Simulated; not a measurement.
# H_i in Li₂ZnCl₄: formation energy and charge states

An H interstitial, placed at a bond centre next to Cl (H_i) in Li₂ZnCl₄ (Fd3̄m), in a supercell of 56 atoms. The energies are PBEsol results of an electronic-structure code. Formation energies are given with chemical potentials of the pure elements. The solid line is the lowest formation energy, dotted lines continue each charge state, and the slope is the charge.

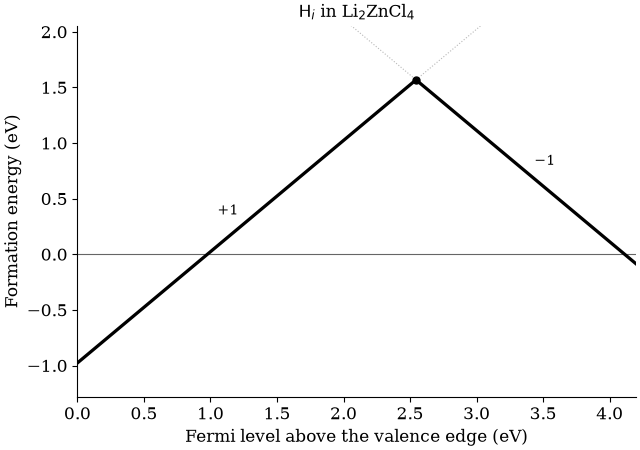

**Where is the level ε(+1/−1)?** 2.54 eV above the valence edge, which is 1.65 eV below the conduction edge.

Where a line runs below zero the crystal would take up the defect until the Fermi level has moved. Charge states from +1 to −1 were run. Only this site was run; in some charge states another one may be lower. The corrections for finite cell size reach 0.20 eV. The gap of 4.20 eV is that of PBEsol, which is as a rule too small; with a hybrid functional levels can move by an eV or more too. The chemical potential of H is that of the pure element; where a compound with the host's elements holds it more firmly, the true limit is lower, which raises all these energies alike and leaves the levels alone. The host's structure is taken as given; whether Li₂ZnCl₄ has it at room conditions isn't tested.

Values given without a source come from calculations.

Wall times in the study that this comes from, which may hold more runs than are used here, all on 4 threads of Arm Neoverse V1, shared host:

| run | level | formula | atoms | charge | k-mesh | cutoff | runs | wall time |
| --- | --- | --- | --- | --- | --- | --- | --- | --- |
| relaxation of atoms | PBEsol | Li16Zn8HCl32 | 57 | -1 | 1×1×1 | 420 eV | 1 | 4 min |
| relaxation of atoms | PBEsol, spin-polarised | Li16Zn8HCl32 | 57 | 0 | 1×1×1 | 420 eV | 1 | 2.7 min |
| relaxation of atoms | PBEsol | Li16Zn8HCl32 | 57 | +1 | 1×1×1 | 420 eV | 1 | 3 min |
| relaxation of atoms | PBEsol | Li2ZnCl4 | 56 | 0 | 1×1×1 | 420 eV | 1 | 20 s |
| SCF and bands | PBEsol | Li2ZnCl4 | 14 | 0 | 5×5×5 | 420 eV | 2 | 16 s each |
| SCF, from a saved state | PBEsol | Li16Zn8HCl32 | 57 | -1 | 2×2×2 | 420 eV | 1 | 95 s |
| SCF, from a saved state | PBEsol, spin-polarised | Li16Zn8HCl32 | 57 | 0 | 2×2×2 | 420 eV | 2 | 3.3 to 3.5 min each |
| SCF and fields at the nuclei, from a saved state | PBEsol, spin-polarised | Li16Zn8HCl32 | 57 | 0 | 2×2×2 | 420 eV | 1 | 3.1 min |
| SCF, from a saved state | PBEsol | Li16Zn8HCl32 | 57 | +1 | 2×2×2 | 420 eV | 1 | 98 s |
| SCF | PBEsol | Li2ZnCl4 | 56 | 0 | 2×2×2 | 420 eV | 1 | 14 s |
| place-levels (post-processing) | PBEsol | Li16Zn8HCl32 | 57 | 0 | – | – | 1 | 0.47 s |

Each time is that of one step. Some steps read the files of earlier runs, which need not all be listed here.
